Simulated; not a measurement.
**Sb_N in AlN (P6_3mc), charge −1**

One charge state (−1) of a substitutional impurity in AlN (P6_3mc), run in a cell of 72 host atoms with 1 N taken out and 1 Sb put in.

Main program and level: unnamed code; plane-wave PAW DFT, r2SCAN; relaxation and single points of a defect supercell at fixed charge in a uniform background.

## (1) The structure

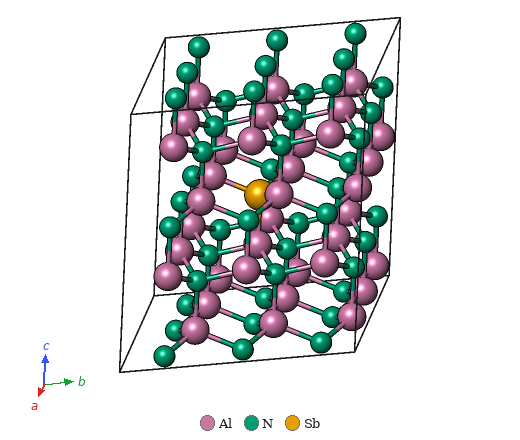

The starting structure, seen slightly off an axis (aluminium pink, nitrogen teal, antimony orange). Some periodic images of atoms are drawn too.

The cell holds 72 atoms: 36 Al, 35 N and 1 Sb. Cell: a = 9.320 Å, b = 9.320 Å, c = 9.956 Å, α = 90.0°, β = 90.0°, γ = 120.0°. It derives from AlN (space group P6_3mc). Nearest the centre at fractional (0.556, 0.444, 0.440): Sb35 at 0.00 Å, Al26 at 1.89 Å, Al58 at 1.89 Å, Al34 at 1.89 Å, Al33 at 1.90 Å, N28 at 3.07 Å, N32 at 3.07 Å, N60 at 3.07 Å. The cell carries charge −1.

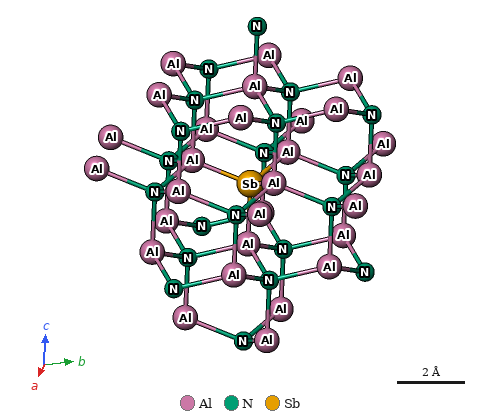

The atoms within 5 Å of the centre.

As a file:

```xyz
72
Lattice="9.3196 0.0000 0.0000 -4.6598 8.0710 0.0000 0.0000 0.0000 9.9565" Properties=species:S:1:pos:R:3 pbc="T T T"
Al    1.5533    0.8968    2.4852
Al    0.0000    1.7936    4.9743
N     1.5533    0.8968    4.3848
N     0.0000    1.7936    1.8957
Al    1.5533    0.8968    7.4634
Al    0.0000    1.7936    9.9525
N     1.5533    0.8968    9.3631
N     0.0000    1.7936    6.8739
Al    0.0000    3.5871    2.4852
Al   -1.5533    4.4839    4.9743
N     0.0000    3.5871    4.3848
N    -1.5533    4.4839    1.8957
Al    0.0000    3.5871    7.4634
Al   -1.5533    4.4839    9.9525
N     0.0000    3.5871    9.3631
N    -1.5533    4.4839    6.8739
Al   -1.5533    6.2774    2.4852
Al   -3.1065    7.1742    4.9743
N    -1.5533    6.2774    4.3848
N    -3.1065    7.1742    1.8957
Al   -1.5533    6.2774    7.4634
Al   -3.1065    7.1742    9.9525
N    -1.5533    6.2774    9.3631
N    -3.1065    7.1742    6.8739
Al    4.6598    0.8968    2.4852
Al    3.1065    1.7936    4.9743
N     4.6598    0.8968    4.3848
N     3.1065    1.7936    1.8957
Al    4.6598    0.8968    7.4634
Al    3.1065    1.7936    9.9525
N     4.6598    0.8968    9.3631
N     3.1065    1.7936    6.8739
Al    3.1065    3.5871    2.4852
Al    1.5533    4.4839    4.9743
Sb    3.1065    3.5871    4.3848
N     1.5533    4.4839    1.8957
Al    3.1065    3.5871    7.4634
Al    1.5533    4.4839    9.9525
N     3.1065    3.5871    9.3631
N     1.5533    4.4839    6.8739
Al    1.5533    6.2774    2.4852
Al    0.0000    7.1742    4.9743
N     1.5533    6.2774    4.3848
N     0.0000    7.1742    1.8957
Al    1.5533    6.2774    7.4634
Al    0.0000    7.1742    9.9525
N     1.5533    6.2774    9.3631
N     0.0000    7.1742    6.8739
Al    7.7663    0.8968    2.4852
Al    6.2130    1.7936    4.9743
N     7.7663    0.8968    4.3848
N     6.2130    1.7936    1.8957
Al    7.7663    0.8968    7.4634
Al    6.2130    1.7936    9.9525
N     7.7663    0.8968    9.3631
N     6.2130    1.7936    6.8739
Al    6.2130    3.5871    2.4852
Al    4.6598    4.4839    4.9743
N     6.2130    3.5871    4.3848
N     4.6598    4.4839    1.8957
Al    6.2130    3.5871    7.4634
Al    4.6598    4.4839    9.9525
N     6.2130    3.5871    9.3631
N     4.6598    4.4839    6.8739
Al    4.6598    6.2774    2.4852
Al    3.1065    7.1742    4.9743
N     4.6598    6.2774    4.3848
N     3.1065    7.1742    1.8957
Al    4.6598    6.2774    7.4634
Al    3.1065    7.1742    9.9525
N     4.6598    6.2774    9.3631
N     3.1065    7.1742    6.8739
```

Screening for the image-charge correction: ε∞ = (4.49, 4.49, 4.72), ε0 = (8.15, 8.15, 9.65), computed on the host (DFPT, PBEsol, on the r2SCAN cell), and a cell off the functional's own equilibrium shifts the ionic part.

The cell's shortest repeat is 9.3 Å.

The run is spin-polarised, with the moment locked to 1 μB.

## (2) Relaxation, r2SCAN

Each atom starts 0.05 Å or so off its site in a random direction: a symmetric start keeps its symmetry, and would miss off-centre moves and Jahn–Teller distortions. Forces are taken at one point at (¼, ¼, ¼). The cell holds 1 electron more than the neutral one, with a uniform background that keeps it neutral on the whole. The electron count is odd, so at least one spin is unpaired; this run locks the moment at 1 μB.

File qm1_M1.relax/input.yaml:

```yaml
crystal:
  lattice:
    - [3.10652185, 3.0e-08, 0.0]
    - [-1.55326095, 2.69032682, 0.0]
    - [0.0, 0.0, 4.97823886]
  atoms:
    - { symbol: Al, position: [0.66666667, 0.33333333, 0.49920333] }
    - { symbol: Al, position: [0.33333333, 0.66666667, 0.99920333] }
    - { symbol: "N", position: [0.66666667, 0.33333333, 0.88079667] }
    - { symbol: "N", position: [0.33333333, 0.66666667, 0.38079667] }
  supercell: [3, 3, 2]
  defects: [{ substitution: { at: 34, symbol: Sb } }]
total_charge: -1
basis:
  ecutwfc: 500
  xc_grid: 2
hamiltonian:
  xc: r2scan
  pseudopotentials: { kind: paw, paw: { folder: soft_1 } }
kpoints:
  mp_grid: { grid: [1, 1, 1], shift: [0.25, 0.25, 0.25] }
magnetization:
  spin_polarized: true
  initial_magnetization: 1
  spin_locking: { lock_magnetization: hard }
scf:
  occupations: { method: fixed }
  max_iter: 60
output:
  forces: true
  charged_corrections: { epsilon: [4.49, 4.49, 4.72], static_epsilon: [8.15, 8.15, 9.65] }
relax:
  f_tol: 0.02
  max_steps: 80
  random_displacement: { amplitude: 0.05, seed: 8185 }
checkpoint:
  write: "../qm1_M1.relax.run"
  compress: false
  write_wavefunctions: true
  write_every: 100000
```

Launch:

```bash
dft run input.yaml --threads 4 --pin off --max-ram 7536MiB --backend cpu --events-out ev --progress --plain --runs-dir out
```

Numbers of over 12 decimals in the logs are rounded to 6 here.

Output:

```text
[... repeated set-up lines and file paths are left out, and long positions are rounded to six places ...]
Warning: This run holds its total moment fixed (magnetization.spin_locking.lock_magnetization: hard) and mixes its density by anderson or broyden (scf.mixing.algorithm, typed or taken by auto). [...]
Engine: dft, aarch64-unknown-linux-gnu
Pseudopotentials: kind: paw
Pseudopotential: Al, paw, valence charge 3, recommended cutoff 500 eV (meta_gga), soft_1/Al.paw
Pseudopotential: N, paw, valence charge 5, recommended cutoff 500 eV (meta_gga), soft_1/N.paw
Pseudopotential: Sb, paw, valence charge 15, recommended cutoff 500 eV (meta_gga), soft_1/Sb.paw
Functional definition: r2SCAN
  parameter k0 = 0.174
  parameter k1 = 0.065
  parameter a1 = 4.9479
  exchange = r2scan_x(k0 = k0, k1 = k1, a1 = a1)
  correlation = r2scan_c
Crystal: 72 atoms, lattice volume = 748.907 Å³
Basis set: ecut = 500 eV, 18913 PW (Γ), exchange–correlation on 144×144×150 points (8 copies of the dense FFT grid, shifted against one another)
Bands: 222, of which v1, the nominal top of the filled ones, is band 150 counted from 1 (149 counted from 0)
Symmetry: 1 space group operations
k-points: 1
Non-local potential: Al, projectors of the file, l = 0: 2, l = 1: 2, l = 2: 1
Non-local potential: N, projectors of the file, l = 0: 2, l = 1: 2, l = 2: 1
Non-local potential: Sb, projectors of the file, l = 0: 2, l = 1: 2, l = 2: 2, l = 3: 1
PAW form: soft (Blöchl's): semilocal exchange-correlation on the pseudo side does not see the compensation charge
PAW frozen core: Al, regenerated for the run's functional (the file was generated under x = pbe(κ = 0.804, μ = 0.219515), c = pbe(β = 0.066725))
PAW frozen core: N, regenerated for the run's functional (the file was generated under x = pbe(κ = 0.804, μ = 0.219515), c = pbe(β = 0.066725))
PAW frozen core: Sb, regenerated for the run's functional (the file was generated under x = pbe(κ = 0.804, μ = 0.219515), c = pbe(β = 0.066725))
PAW one-centre angular grid: Al, 302 points (default); XC on 160 Gauss nodes
PAW one-centre angular grid: N, 302 points (default); XC on 160 Gauss nodes
PAW one-centre angular grid: Sb, 590 points (default); XC on 160 Gauss nodes
Initial density: superposition of atomic densities (chi_scale 0.1, normalization cell, long waves kept (reshape's long-wave potential 0.34 eV rms))
Starting moments: Σ|m| = 1 μB on 72 of 72 sites
Initial wavefunctions: pseudopotential atomic-orbital guess
Functional: x = r2scan, c = r2scan; τ floored in thin density (d = 2e-4 eV/Å³)
SCF iter   1: F=—  HF=-39535.435170 eV  |F-HF|=—  |Δ(HF+E_count)|=         —  Δρ=6.44e-2 (↑6.37e-2 ↓6.44e-2)  dr2=1.55e2  dr2_τ=4.59e0  dr2_m=3.66e-2  M=1.000 μB ∫|m|=1.004 μB  β_m=1.20  ethr=3.10e-3  ⟨swp⟩=5.0  Hψ=1442  notcnv=0  defer=138
preconditioner: auto → Resta (q_TF=auto, 2.341 Å⁻¹)  ε∞=3.3  [insulator: Δε(μ)=0.217 eV  Ē_g=15.134 eV  n_scr=162 (ndim 8)  ℏωp=23.1 eV  f_vac=0.000  ε∞_Penn≈3.3]
spin=Collinear: Resta preconditioning applied to the charge; magnetization (m = ρ↑ − ρ↓) channel mixes plain (no charge-response kernel on spin).
SCF iter   2: F=—  HF=-39506.388800 eV  |F-HF|=—  |Δ(HF+E_count)|=    2.90e1  Δρ=3.40e-2 (↑3.39e-2 ↓3.40e-2)  dr2=4.45e1  dr2_τ=3.40e-1  dr2_m=1.81e-3  M=1.000 μB ∫|m|=1.109 μB  β_m=1.20  ethr=3.10e-3  ⟨swp⟩=3.0  Hψ=763  notcnv=0  defer=140  κ⁻¹=1.0e0(r=1)
SCF iter   3: F=—  HF=-39502.079266 eV  |F-HF|=—  |Δ(HF+E_count)|=    4.31e0  Δρ=1.73e-2 (↑1.73e-2 ↓1.73e-2)  dr2=6.14e0  dr2_τ=5.78e-2  dr2_m=2.20e-3  M=1.000 μB ∫|m|=1.202 μB  β_m=1.20  ethr=3.10e-3  ⟨swp⟩=3.5  Hψ=691  notcnv=0  defer=138  κ⁻¹=6.6e-2(r=2)
SCF iter   4: F=—  HF=-39502.596317 eV  |F-HF|=—  |Δ(HF+E_count)|=   5.17e-1  Δρ=1.13e-2 (↑1.13e-2 ↓1.12e-2)  dr2=1.97e0  dr2_τ=2.75e-2  dr2_m=1.69e-3  M=1.000 μB ∫|m|=1.185 μB  β_m=1.20  ethr=2.05e-3  ⟨swp⟩=3.0  Hψ=506  notcnv=0  defer=137  κ⁻¹=8.4e-3(r=3)
SCF iter   5: F=—  HF=-39502.706208 eV  |F-HF|=—  |Δ(HF+E_count)|=   1.10e-1  Δρ=2.25e-3 (↑2.07e-3 ↓2.25e-3)  dr2=1.76e-1  dr2_τ=1.28e-3  dr2_m=8.54e-4  M=1.000 μB ∫|m|=1.172 μB  β_m=1.20  ethr=6.58e-4  ⟨swp⟩=3.0  Hψ=616  notcnv=0  defer=140  κ⁻¹=3.6e-4(r=4)
SCF iter   6: F=—  HF=-39502.717112 eV  |F-HF|=—  |Δ(HF+E_count)|=   1.09e-2  Δρ=7.75e-4 (↑7.58e-4 ↓7.75e-4)  dr2=1.03e-2  dr2_τ=1.72e-4  dr2_m=1.10e-3  M=1.000 μB ∫|m|=1.148 μB  β_m=1.20  ethr=5.89e-5  ⟨swp⟩=3.5  Hψ=614  notcnv=0  defer=141  κ⁻¹=1.1e-4(r=5)
SCF iter   7: F=—  HF=-39502.726208 eV  |F-HF|=—  |Δ(HF+E_count)|=   9.10e-3  Δρ=4.95e-4 (↑4.95e-4 ↓4.48e-4)  dr2=6.11e-3  dr2_τ=5.51e-5  dr2_m=1.85e-4  M=1.000 μB ∫|m|=1.145 μB  β_m=1.20  ethr=3.44e-6  ⟨swp⟩=3.0  Hψ=604  notcnv=0  defer=141  κ⁻¹=3.3e-5(r=6)
SCF iter   8: F=—  HF=-39502.726544 eV  |F-HF|=—  |Δ(HF+E_count)|=   3.36e-4  Δρ=3.39e-4 (↑3.39e-4 ↓3.36e-4)  dr2=2.31e-3  dr2_τ=3.12e-5  dr2_m=1.43e-5  M=1.000 μB ∫|m|=1.148 μB  β_m=1.20  ethr=2.04e-6  ⟨swp⟩=2.5  Hψ=669  notcnv=0  defer=141  κ⁻¹=9.0e-6(r=7)
SCF iter   9: F=—  HF=-39502.726874 eV  |F-HF|=—  |Δ(HF+E_count)|=   3.30e-4  Δρ=1.50e-4 (↑1.45e-4 ↓1.50e-4)  dr2=4.53e-4  dr2_τ=5.38e-6  dr2_m=1.35e-5  M=1.000 μB ∫|m|=1.147 μB  β_m=1.20  ethr=7.74e-7  ⟨swp⟩=3.0  Hψ=612  notcnv=0  defer=141  κ⁻¹=2.3e-6(r=8)
SCF iter  10: F=—  HF=-39502.727019 eV  |F-HF|=—  |Δ(HF+E_count)|=   1.44e-4  Δρ=5.96e-5 (↑5.92e-5 ↓5.96e-5)  dr2=8.73e-5  dr2_τ=7.43e-7  dr2_m=3.17e-6  M=1.000 μB ∫|m|=1.146 μB  β_m=1.20  ethr=1.52e-7  ⟨swp⟩=2.5  Hψ=531  notcnv=0  defer=141  κ⁻¹=2.3e-6(r=8)
SCF iter  11: F=—  HF=-39502.727056 eV  |F-HF|=—  |Δ(HF+E_count)|=   3.71e-5  Δρ=2.72e-5 (↑2.72e-5 ↓2.56e-5)  dr2=2.39e-5  dr2_τ=1.64e-7  dr2_m=3.13e-7  M=1.000 μB ∫|m|=1.146 μB  β_m=1.20  ethr=2.92e-8  ⟨swp⟩=2.5  Hψ=607  notcnv=0  defer=141  κ⁻¹=3.4e-6(r=8)
SCF iter  12: F=—  HF=-39502.727058 eV  |F-HF|=—  |Δ(HF+E_count)|=   2.58e-6  Δρ=1.40e-5 (↑1.37e-5 ↓1.40e-5)  dr2=6.84e-6  dr2_τ=5.20e-8  dr2_m=4.31e-8  M=1.000 μB ∫|m|=1.146 μB  β_m=1.20  ethr=3.34e-9  ⟨swp⟩=4.5  Hψ=1270  notcnv=0  κ⁻¹=1.9e-6(r=8)
SCF iter  13: F=-39502.727058 eV  HF=-39502.727058 eV  |F-HF|=1.89e-7  |Δ(HF+E_count)|=   2.15e-8  Δρ=6.79e-6 (↑6.36e-6 ↓6.79e-6)  dr2=9.56e-7  dr2_τ=1.40e-8  dr2_m=2.22e-8  M=1.000 μB ∫|m|=1.146 μB  ethr=2.29e-9  ⟨swp⟩=4.0  Hψ=1121  notcnv=0
SCF 1 converged in 13 iterations: F = -39502.727058 eV  dr2 = 9.56e-7
  greatest PAW one-centre occupation: 0.996 electrons in one spin orbital (limit 2), on the Sb atom at site 34 (counted from 0), in its partial waves of l = 2
[...]
SCF iter   2: F=—  HF=-39519.040527 eV  |F-HF|=—  |Δ(HF+E_count)|=   3.50e-5  Δρ=9.24e-5 (↑9.24e-5 ↓9.20e-5)  dr2=2.91e-4  dr2_τ=9.07e-7  dr2_m=5.93e-8  M=1.000 μB ∫|m|=1.107 μB  β_m=1.20  ethr=1.97e-7  ⟨swp⟩=2.0  Hψ=685  notcnv=0  defer=141  κ⁻¹=1.0e0(r=1)
SCF iter   3: F=—  HF=-39519.040475 eV  |F-HF|=—  |Δ(HF+E_count)|=   5.17e-5  Δρ=4.90e-5 (↑4.89e-5 ↓4.90e-5)  dr2=6.99e-5  dr2_τ=3.42e-7  dr2_m=1.19e-8  M=1.000 μB ∫|m|=1.107 μB  β_m=1.20  ethr=9.72e-8  ⟨swp⟩=3.0  Hψ=633  notcnv=0  defer=130  κ⁻¹=1.5e-1(r=2)
SCF iter   4: F=—  HF=-39519.039974 eV  |F-HF|=—  |Δ(HF+E_count)|=   5.02e-4  Δρ=2.00e-5 (↑1.97e-5 ↓2.00e-5)  dr2=8.40e-6  dr2_τ=7.25e-8  dr2_m=7.00e-9  M=1.000 μB ∫|m|=1.107 μB  β_m=1.20  ethr=2.34e-8  ⟨swp⟩=2.0  Hψ=563  notcnv=0  defer=130  κ⁻¹=5.8e-3(r=3)
SCF iter   5: F=—  HF=-39519.039975 eV  |F-HF|=—  |Δ(HF+E_count)|=   1.02e-6  Δρ=7.53e-6 (↑7.53e-6 ↓7.39e-6)  dr2=1.10e-6  dr2_τ=8.20e-9  dr2_m=2.02e-9  M=1.000 μB ∫|m|=1.107 μB  β_m=1.20  ethr=2.81e-9  ⟨swp⟩=2.0  Hψ=546  notcnv=0  defer=130  κ⁻¹=3.1e-4(r=4)
SCF iter   6: F=—  HF=-39519.039975 eV  |F-HF|=—  |Δ(HF+E_count)|=   1.54e-7  Δρ=2.39e-6 (↑2.30e-6 ↓2.39e-6)  dr2=1.15e-7  dr2_τ=1.37e-9  dr2_m=2.68e-9  M=1.000 μB ∫|m|=1.107 μB  β_m=1.20  ethr=3.67e-10  ⟨swp⟩=2.0  Hψ=613  notcnv=0  defer=130  κ⁻¹=1.1e-4(r=5)
SCF iter   7: F=-39519.039975 eV  HF=-39519.039975 eV  |F-HF|=1.16e-8  |Δ(HF+E_count)|=   6.31e-8  Δρ=1.11e-6 (↑1.08e-6 ↓1.11e-6)  dr2=2.71e-8  dr2_τ=2.38e-10  dr2_m=1.21e-10  M=1.000 μB ∫|m|=1.107 μB  ethr=3.34e-11  ⟨swp⟩=3.0  Hψ=1050  notcnv=0
SCF 8 converged in 7 iterations: F = -39519.039975 eV  dr2 = 2.71e-8
relax step   8: F+E_penalty+E_count = -39519.03997508 eV  Δ(F+E_penalty+E_count) = -6.232e-4 eV  max|allowed force component| = 1.062e-2 eV/Å  Δτ_max = 0.0077 Å  (7 SCF iters, accepted)
NSCF: frozen V_eff on 1 k-points
the band table was solved once a step of the walk had ended and its energy, with any forces and stress, was formed, with the checks that follow a solve (2390 applications of the Hamiltonian). They found nothing against the state; [...]
iter 1 solved again at ethr=9.03e-12 eV; its pass at ethr=3.10e-3 eV (dr2=2.70e-8 eV) is discarded
SCF iter   1: F=—  HF=-39519.039975 eV  |F-HF|=—  |Δ(HF+E_count)|=         —  Δρ=1.11e-6 (↑1.08e-6 ↓1.11e-6)  dr2=2.71e-8  dr2_τ=2.38e-10  dr2_m=1.20e-10  M=1.000 μB ∫|m|=1.107 μB  β_m=1.20  ethr=9.03e-12  ⟨swp⟩=1.0  Hψ=1238  notcnv=0
SCF iter   2: F=-39519.039975 eV  HF=-39519.039975 eV  |F-HF|=7.97e-9  |Δ(HF+E_count)|=   8.67e-9  Δρ=8.12e-7 (↑8.08e-7 ↓8.12e-7)  dr2=1.40e-8  dr2_τ=1.15e-10  dr2_m=6.82e-12  M=1.000 μB ∫|m|=1.107 μB  ethr=9.03e-12  ⟨swp⟩=3.0  Hψ=970  notcnv=0
SCF 9 converged in 2 iterations: F = -39519.039975 eV  dr2 = 1.40e-8
NSCF: frozen V_eff on 1 k-points
the band table was solved once a step of the walk had ended and its energy, with any forces and stress, was formed, with the checks that follow a solve (1585 applications of the Hamiltonian). They found nothing against the state; [...]
SCF converged after 2 iterations
Stability not checked: this state was not tested for a lower state beside it, because the mixer in use, unlike msr1, does not test its closes by its own steps (another_mixer; see scf.mixing.algorithm and scf.lower_state_search)
Magnetization: 1.0000 μB (150.0000 up, 149.0000 down)
Absolute magnetization: 1.1134 μB (∫|ρ↑−ρ↓|, with the PAW one-centre terms)
Spin contamination: 0.0036 ħ² per cell (⟨S²⟩ above its minimum at these occupations)
Per-site moments (μB) at R_I (Å): [(6.024687411335249e-5, 0.779533), (9.54360555147662e-5, 0.780741), (0.000428443, 0.763453), [... 69 left out ...]
Free energy (F): -39519.039975 eV
Harris-Foulkes:  -39519.039975 eV  (|F-HF|=7.97e-9)
Internal energy: -39519.039975 eV  (E = F + TS)
E sigma→0 (E₀):  -39519.039975 eV
Fermi energy:    11.111981 (↑ 11.111981, ↓ 9.019918) eV
--- Per-component energies (eV) ---
  E_band       = 353.304079
  E_kinetic    = 5769.765718
  E_local      = -9026.357322  (includes V_loc(G=0)·N_el)
  E_nonlocal   = 1940.555798
  E_hartree    = 3488.687065
  E_xc         = -3521.387472
  E_vxc        = -4287.652975  (∫ρ·V_xc dr)
  E_paw        = -26226.500879  (= ΣΔE_a)
  E_vpaw       = -1248.790877  (= ΣTr[D̂ρ^β])
  E_aug_tail   = 0.000263  (compensation charges beyond the density's cutoff)
  E_vtau       = 228.409081  (kinetic-family band-sum trace: ∫τ·v_τ [+ j·A + Jᵃ·Aᵃ] dr)
  E_ewald      = -11941.110543
  E_core_change = -2.692603  (= ΣΔE_core)
  E_smearing   = -0.000000  (= −TS)
  E_closure    = -0.000000  (closes the sum)
  E_deformation_potential = -17.700597  (in the stress; not in F)
  Σ components = -39519.039975   (vs F -39519.039975, Δ=0.00e0)
--- Forces (eV/Å), atoms counted from 1 ---
  atom   1  Al     0.00404904     0.00053920    -0.00119913
  atom   2  Al     0.00275809     0.00054113    -0.00110363
  [... 23 atoms left out ...]
  atom  26  Al     0.00146135     0.00967464    -0.00889819
  [... 1 atom left out ...]
  atom  28  N     -0.00194999    -0.00253019    -0.00218562
  [... 3 atoms left out ...]
  atom  32  N     -0.00353811    -0.00006131     0.00560441
  atom  33  Al    -0.00023901    -0.00064473    -0.00424897
  atom  34  Al     0.00942089    -0.00586980    -0.00790349
  atom  35  Sb    -0.00544828    -0.00123088    -0.00055336
  [... 4 atoms left out ...]
  atom  40  N     -0.00161113    -0.00168892     0.00246362
  [... 17 atoms left out ...]
  atom  58  Al    -0.00016460    -0.00114985    -0.00937174
  [... 1 atom left out ...]
  atom  60  N      0.00063683     0.00037404    -0.01063116
  [... 3 atoms left out ...]
  atom  64  N     -0.00473758    -0.00243053     0.00252305
  [... 8 atoms left out ...]
  max |Σ_I F_I| component: 1.99e-3 eV/Å
--- Charged-cell corrections in eV (Makov–Payne, q = -1.000 e, ε = [8.150, 8.150, 9.650]) ---
  F (periodic)     = -39519.039975  (uncorrected; the corrections below are reported, never added to it)
  E_corr1          = +0.262777  (monopole, q²α_M/2ε̄L, of the cell on which ε is isotropic)
  F Makov-Payne    = -39518.777198  (F + E_corr1; no measured alignment; for a localised charge, not one spread in a band: unchecked)
  no potential alignment in this run, which stands beside a crystal: run the host's input off dft write-host-input, and read the two finished runs by dft place-levels (neither reads a slab, a wire or a sheet, whose cell leaves a vacuum)
--- Band table (eV) ---
  k-point 0 ↑: bands = ["-18.2411", "-18.2352", "-18.2182", "-18.1679", [... 214 left out ...] "18.3014", "18.4209", "18.5742", "18.7071"]
  k-point 0 ↓: bands = ["-18.2413", "-18.2352", "-18.2182", "-18.1682", [... 214 left out ...] "18.3183", "18.4409", "18.5944", "18.7352"]
--- Relaxed structure (8 steps of the walk, 8 accepted, 0 SCFs on fresh bases) ---
  F+E_penalty+E_count = -39519.03997508 eV   max|allowed force component| = 1.062e-2 eV/Å
  atoms:
    - { symbol: Al, position: [0.223365, 0.110026, 0.251784] }
    - { symbol: Al, position: [0.111740, 0.222762, 0.498992] }
    [... 23 atoms left out ...]
    - { symbol: Al, position: [0.420490, 0.178746, 0.515883] }
    [... 1 atom left out ...]
    - { symbol: N, position: [0.439025, 0.212023, 0.176103] }
    [... 3 atoms left out ...]
    - { symbol: N, position: [0.439378, 0.212529, 0.703539] }
    - { symbol: Al, position: [0.556064, 0.444773, 0.193432] }
    - { symbol: Al, position: [0.420841, 0.576030, 0.516004] }
    - { symbol: Sb, position: [0.567792, 0.451109, 0.434425] }
    [... 4 atoms left out ...]
    - { symbol: N, position: [0.439427, 0.560084, 0.703537] }
    [... 17 atoms left out ...]
    - { symbol: Al, position: [0.843297, 0.588498, 0.521186] }
    [... 1 atom left out ...]
    - { symbol: N, position: [0.788042, 0.560581, 0.172328] }
    [... 3 atoms left out ...]
    - { symbol: N, position: [0.784438, 0.558990, 0.710000] }
    [... 8 atoms left out ...]
```

The job ended after 4 min (4 threads of Arm Neoverse V2, shared host; peak memory 2.7 GiB; 16 min of CPU time).

[end of part 1 of 2]

[Logs are printed without paths, hosts, clocks, repeated set-up lines and the standing remarks that a program may print on its own settings, such as how far it seeks lower states.]

[Hosts, paths, dates, database ids (printed as entryN), source tags and the programs' standing remarks are cut or masked in the printed files.]

[A defect's name tells the site on which it was built; relaxed atoms can leave that site.]

[For some hosts the program warned that the k-mesh of the response run may be too coarse for force constants and the static dielectric constant; such warnings are not shown here.]
